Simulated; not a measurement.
# CH₄ (triplet): the correlation ladder at distance H1–H2 along a hydrogen transfer = 1.189 Å, cc-pVDZ, part 2 of 2

Gaussian basis; cc-pVDZ, core rule «outside noble gas», up to 1 orbitals frozen. The steps go on from the part before.

## Step 9: CASSCF and MRCISD+Q, 4 electrons in 4 orbitals

File in.yaml:

```yaml
crystal:
  periodic: [false, false, false]
  atoms:
    - {symbol: H, position_ang: [-2.184110, 0.000000, 0.000000]}
    - {symbol: H, position_ang: [-0.995110, 0.000000, 0.000000]}
    - {symbol: C, position_ang: [0.168890, 0.000000, 0.000000]}
    - {symbol: H, position_ang: [0.583358, 0.000000, 0.996161]}
    - {symbol: H, position_ang: [0.583358, 0.000000, -0.996161]}
basis:
  gaussian: {orbitals: cc-pVDZ}
magnetization: {spin_polarized: false, initial_magnetization: 2}
correlation: {method: fic_mrcisd_q, electrons: outside_noble_gas, active_space: {window: {electrons: 4, orbitals: 4}}}
```

Command:

```bash
> dft run in.yaml --threads 1 --pin off --events-out ev --progress --plain --max-ram 2746MiB --backend cpu
```

Log, cut to the lines that bear on the results:

```text
Functional definition: HF
  name "HF"
  cite "Fock, Z. Phys. 61, 126 (1930) doi:10.1007/BF01340294"
  parent pbe
[...]
304 factors; integrals over basis functions are off by at most 1.4e-3 eV
[...]
mean field -1089.23753148 eV, -40.0287409701 hartree, gradient 1.6e-6 eV, S^2 2.000000; 0 other end points of the search recorded, 0 dependent functions left out
reference -1089.23753148 eV, -40.0287409701 hartree; 6, 4 occupied and 28, 30 virtual orbitals, 304 factors
state -1089.82175137 eV, -40.0502106550 hartree
contracted CI cycle   1: correlation 0.00000000 eV, 0.0000000000 hartree, residual 1.71e1 eV
contracted CI cycle   2: correlation -3.69056290 eV, -0.1356256848 hartree, residual 2.79e0 eV
contracted CI cycle   3: correlation -3.79823985 eV, -0.1395827401 hartree, residual 6.37e-1 eV
contracted CI cycle   4: correlation -3.80413118 eV, -0.1397992424 hartree, residual 1.43e-1 eV
contracted CI cycle   5: correlation -3.80443799 eV, -0.1398105172 hartree, residual 3.59e-2 eV
contracted CI cycle   6: correlation -3.80445813 eV, -0.1398112576 hartree, residual 1.07e-2 eV
contracted CI cycle   7: correlation -3.80445988 eV, -0.1398113218 hartree, residual 3.29e-3 eV
contracted CI cycle   8: correlation -3.80446005 eV, -0.1398113282 hartree, residual 9.09e-4 eV
state -1089.82175137 eV, -40.0502106550 hartree; corrected -1093.84555377 eV, -40.1980826660 hartree
Total energy: -1093.84555377 eV, -40.1980826660 hartree
```

Run time: 0.48 s. Hardware: 1 thread of AMD EPYC 7R13, shared host.

From the report: 18 determinants; active occupations 1.97, 1.00, 1.00, 0.02.

## Step 10: CASSCF and NEVPT2, 4 electrons in 4 orbitals

in.yaml, as its differences from that of step 9:

```diff
@@ -11,2 +11,2 @@
 magnetization: {spin_polarized: false, initial_magnetization: 2}
-correlation: {method: fic_mrcisd_q, electrons: outside_noble_gas, active_space: {window: {electrons: 4, orbitals: 4}}}
+correlation: {method: sc_nevpt2, electrons: outside_noble_gas, active_space: {window: {electrons: 4, orbitals: 4}}}
```

Launched as before.

Log:

```text
Functional definition: HF
  name "HF"
  cite "Fock, Z. Phys. 61, 126 (1930) doi:10.1007/BF01340294"
  parent pbe
  exchange = exact_x
  correlation = 0
304 factors; integrals over basis functions are off by at most 1.4e-3 eV
mean field evaluation 1: about -1088.3283 eV, gradient 1.2e1 eV
mean field evaluation 2: about -1088.3281 eV, gradient 1.2e1 eV
mean field evaluation 4: about -1089.1976 eV, gradient 2.0e0 eV
mean field evaluation 8: about -1089.2375 eV, gradient 1.4e-4 eV
mean field -1089.23753148 eV, -40.0287409701 hartree, gradient 1.6e-6 eV, S^2 2.000000; 0 other end points of the search recorded, 0 dependent functions left out
reference -1089.23753148 eV, -40.0287409701 hartree; 6, 4 occupied and 28, 30 virtual orbitals, 304 factors
state -1089.82175137 eV, -40.0502106550 hartree
state -1089.82175137 eV, -40.0502106550 hartree; corrected -1093.11649174 eV, -40.1712901305 hartree
Total energy: -1093.11649174 eV, -40.1712901305 hartree
```

Wall time 0.37 s (1 thread of AMD EPYC 7R13, shared host).

From the report: 18 determinants; active occupations 1.97, 1.00, 1.00, 0.02.

## Step 11: CASSCF and MRCISD+Q, 8 electrons in 8 orbitals

in.yaml, as its differences from that of step 10:

```diff
@@ -11,2 +11,2 @@
 magnetization: {spin_polarized: false, initial_magnetization: 2}
-correlation: {method: sc_nevpt2, electrons: outside_noble_gas, active_space: {window: {electrons: 4, orbitals: 4}}}
+correlation: {method: fic_mrcisd_q, electrons: outside_noble_gas, active_space: {window: {electrons: 8, orbitals: 8}, shells: [{species: C, l: s, shell: 2}, {species: C, l: p, shell: 2}, {species: H, l: s, shell: 1}]}}
```

Same command.

Log, cut to the lines that bear on the results:

```text
Functional definition: HF
  name "HF"
  cite "Fock, Z. Phys. 61, 126 (1930) doi:10.1007/BF01340294"
  parent pbe
[...]
596 factors; integrals over basis functions are off by at most 2.5e-7 eV
[...]
mean field -1089.23754098 eV, -40.0287413194 hartree, gradient 1.6e-6 eV, S^2 2.000000; 0 other end points of the search recorded, 0 dependent functions left out
reference -1089.23754098 eV, -40.0287413194 hartree; 6, 4 occupied and 28, 30 virtual orbitals, 596 factors
state -1090.99657691 eV, -40.0933846974 hartree
contracted CI cycle   1: correlation 0.00000000 eV, 0.0000000000 hartree, residual 1.46e1 eV
contracted CI cycle   2: correlation -2.64136850 eV, -0.0970685020 hartree, residual 2.87e0 eV
contracted CI cycle   3: correlation -2.73831364 eV, -0.1006311702 hartree, residual 5.41e-1 eV
contracted CI cycle   4: correlation -2.74195285 eV, -0.1007649086 hartree, residual 1.28e-1 eV
contracted CI cycle   5: correlation -2.74214621 eV, -0.1007720143 hartree, residual 3.07e-2 eV
contracted CI cycle   6: correlation -2.74215666 eV, -0.1007723984 hartree, residual 6.82e-3 eV
contracted CI cycle   7: correlation -2.74215717 eV, -0.1007724174 hartree, residual 1.42e-3 eV
contracted CI cycle   8: correlation -2.74215719 eV, -0.1007724182 hartree, residual 2.90e-4 eV
state -1090.99657691 eV, -40.0933846974 hartree; corrected -1093.84877581 eV, -40.1982010736 hartree
Total energy: -1093.84877581 eV, -40.1982010736 hartree
Checks for a lower state left out: starts, orbital_swaps
```

Wall time 2.6 s (1 thread of AMD EPYC 7R13, shared host); peak memory 0.26 GiB.

From the report: 1,250 determinants; active occupations 1.98, 1.98, 1.97, 1.00, 1.00, 0.03, 0.02, 0.02.

## Step 12: CASSCF and NEVPT2, 8 electrons in 8 orbitals

in.yaml, as its differences from that of step 11:

```diff
@@ -11,2 +11,2 @@
 magnetization: {spin_polarized: false, initial_magnetization: 2}
-correlation: {method: fic_mrcisd_q, electrons: outside_noble_gas, active_space: {window: {electrons: 8, orbitals: 8}, shells: [{species: C, l: s, shell: 2}, {species: C, l: p, shell: 2}, {species: H, l: s, shell: 1}]}}
+correlation: {method: sc_nevpt2, electrons: outside_noble_gas, active_space: {window: {electrons: 8, orbitals: 8}, shells: [{species: C, l: s, shell: 2}, {species: C, l: p, shell: 2}, {species: H, l: s, shell: 1}]}}
```

The command is unchanged.

Log:

```text
Functional definition: HF
  name "HF"
  cite "Fock, Z. Phys. 61, 126 (1930) doi:10.1007/BF01340294"
  parent pbe
  exchange = exact_x
  correlation = 0
596 factors; integrals over basis functions are off by at most 2.5e-7 eV
mean field evaluation 1: about -1088.3283 eV, gradient 1.2e1 eV
mean field evaluation 2: about -1088.3281 eV, gradient 1.2e1 eV
mean field evaluation 4: about -1089.1976 eV, gradient 2.0e0 eV
mean field evaluation 8: about -1089.2375 eV, gradient 1.4e-4 eV
mean field -1089.23754098 eV, -40.0287413194 hartree, gradient 1.6e-6 eV, S^2 2.000000; 0 other end points of the search recorded, 0 dependent functions left out
reference -1089.23754098 eV, -40.0287413194 hartree; 6, 4 occupied and 28, 30 virtual orbitals, 596 factors
state -1090.99657691 eV, -40.0933846974 hartree
state -1090.99657691 eV, -40.0933846974 hartree; corrected -1093.19172286 eV, -40.1740548231 hartree
Total energy: -1093.19172286 eV, -40.1740548231 hartree
Checks for a lower state left out: starts, orbital_swaps
```

Wall time 1.7 s (1 thread of AMD EPYC 7R13, shared host).

From the report: 1,250 determinants; active occupations 1.98, 1.98, 1.97, 1.00, 1.00, 0.03, 0.02, 0.02.

## Step 13: How many determinants matter

Natural occupations of the CASSCF valence state about the gap (report; correlated orbitals 1 to 8): 1.980, 1.978, 1.972, 1.000, 1.000, 0.027, 0.024, 0.018. The count of effectively unpaired electrons, Σ n²(2 − n)², is 2.01; a single determinant of this spin has 2.

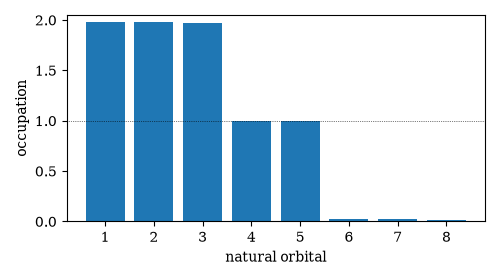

Natural occupations of the CASSCF valence state.

## Step 14: The ladder

The yardstick is UCCSDT(Q), where the cluster series has nearly closed. Rows without a time come out of other runs: HF, MP2 and CCSD of CCSD(T), CCSDT of CCSDT(Q), CASSCF and MRCISD of the multireference runs. The times of RCCSD(T), UCCSD(T) include forces.

Differences are taken before rounding.

| method | energy from the lowest RHF (kJ/mol) | from UCCSDT(Q) (kJ/mol) | time |
| --- | --- | --- | --- |
| RHF | 0.0 | +445.9 |  |
| UHF | -23.7 | +422.1 |  |
| RMP2 | -369.5 | +76.3 |  |
| UMP2 | -370.0 | +75.9 |  |
| CISD | -418.8 | +27.1 | 0.75 s |
| RCCSD | -435.9 | +10.0 |  |
| UCCSD | -436.3 | +9.6 |  |
| RCCSD(T) | -444.1 | +1.7 | 1 s |
| UCCSD(T) | -444.2 | +1.7 | 1 s |
| BCCD(T) | -444.1 | +1.7 | 0.81 s |
| RCCSDT | -445.4 | +0.4 |  |
| UCCSDT | -445.5 | +0.4 |  |
| RCCSDT(Q) | -445.8 | +0.1 | 5.5 s |
| UCCSDT(Q) | -445.9 | 0 | 4.4 s |
| CASSCF pair | -56.4 | +389.5 |  |
| NEVPT2 pair | -374.3 | +71.6 | 0.37 s |
| MRCISD pair | -423.4 | +22.4 |  |
| MRCISD+Q pair | -444.6 | +1.2 | 0.48 s |
| CASSCF valence | -169.7 | +276.1 |  |
| NEVPT2 valence | -381.5 | +64.3 | 1.7 s |
| MRCISD valence | -434.3 | +11.6 |  |
| MRCISD+Q valence | -444.9 | +0.9 | 2.6 s |

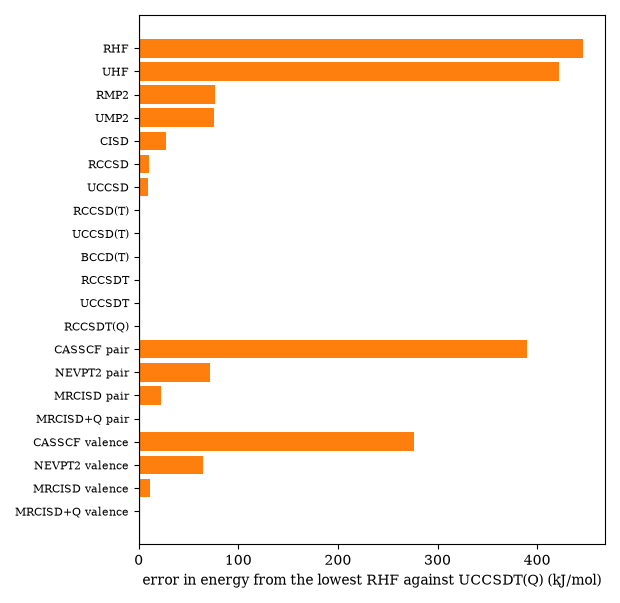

Error of each method against UCCSDT(Q).

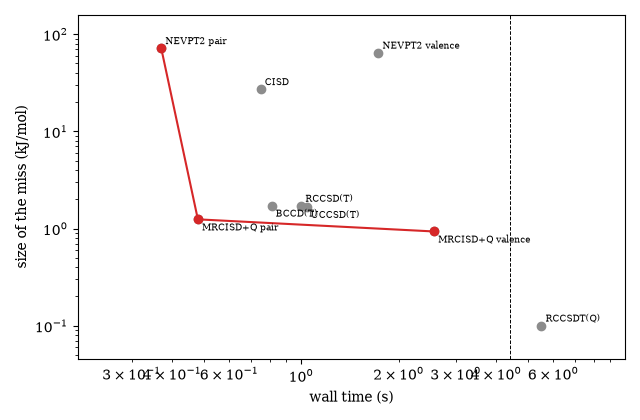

Miss against cost. Red marks the levels that no quicker level drawn beats (of those quicker than the yardstick), and the dashed line is the time of UCCSDT(Q). Misses under 0.1 kJ/mol are drawn at that value. Times are from a shared host.

## Step 15: Summary of results

What follows sums up all 2 parts.

```
                         quantity                                                                                    value
   UCCSDT(Q) below the RHF energy                                                                               -4.6209 eV
              RMP2 from UCCSDT(Q)                                                                             +76.3 kJ/mol
              UMP2 from UCCSDT(Q)                                                                             +75.9 kJ/mol
             RCCSD from UCCSDT(Q)                                                                             +10.0 kJ/mol
          RCCSD(T) from UCCSDT(Q)                                                                              +1.7 kJ/mol
          UCCSD(T) from UCCSDT(Q)                                                                              +1.7 kJ/mol
         RCCSDT(Q) from UCCSDT(Q)                                                                              +0.1 kJ/mol
       NEVPT2 pair from UCCSDT(Q)                                                                             +71.6 kJ/mol
     MRCISD+Q pair from UCCSDT(Q)                                                                              +1.2 kJ/mol
    NEVPT2 valence from UCCSDT(Q)                                                                             +64.3 kJ/mol
levels within 1 kcal/mol (43 meV)  RCCSD(T), UCCSD(T), BCCD(T), RCCSDT, UCCSDT, RCCSDT(Q), MRCISD+Q pair, MRCISD+Q valence
                    T1 diagnostic                                                                                    0.025
   effectively unpaired electrons                                                                                     2.01
```

In words: RCCSD(T) misses by +1.7 kJ/mol, 0.4 % of the correlation energy. One determinant dominates. Of the multireference levels listed MRCISD+Q valence comes nearest in total energy (+0.9 kJ/mol), which doesn't show that its space is the better one. These misses are within one basis, not against nature; the frozen cores of restricted and unrestricted runs differ, which can shift their rows.

For cost: MRCISD+Q valence gets within 0.9 kJ/mol in 2.6 s, where UCCSDT(Q) took 4.4 s; the quickest level in the cost chart, NEVPT2 pair, takes 0.37 s and misses by 71.6 kJ/mol.
